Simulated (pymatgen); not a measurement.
# Site occupancy in a powder pattern: In for Fe in Na₂Fe₂F₇

Na₂Fe₂F₇ (space group Imm2, No. 44), with a = 7.376 Å, b = 10.724 Å and c = 7.675 Å (computed by DFT). Kinematic patterns for neutrons of 1 Å, with 50 % of the Fe atoms replaced at random by In. Each pattern is scaled to its strongest line.

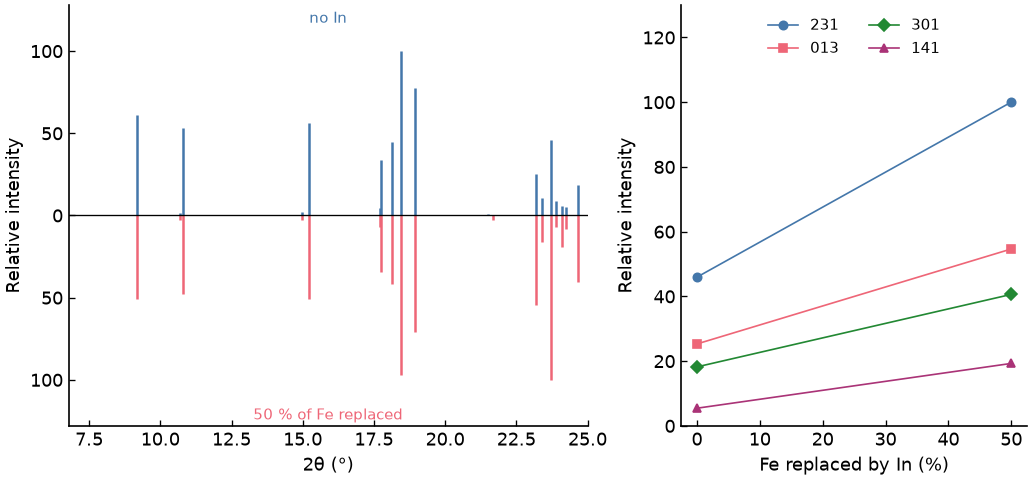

(231) at 23.71° changes most, from 46 % of the strongest line to 100 %. For neutrons Fe has a scattering length of 9.4 fm and In one of 4.1 fm, so the site's average goes to 6.8 fm. The cell was kept fixed, so the lines stay where they are; in a real solid solution the lattice constants would change too and shift them. Whether Na₂Fe₂F₇ takes this structure at room conditions isn't tested here.

Wall times of the underlying runs (pymatgen, neutron powder pattern, Na2Fe2F7): 2 runs, 2.3 to 2.6 s each, on 1 thread of Arm Neoverse N1, shared host.
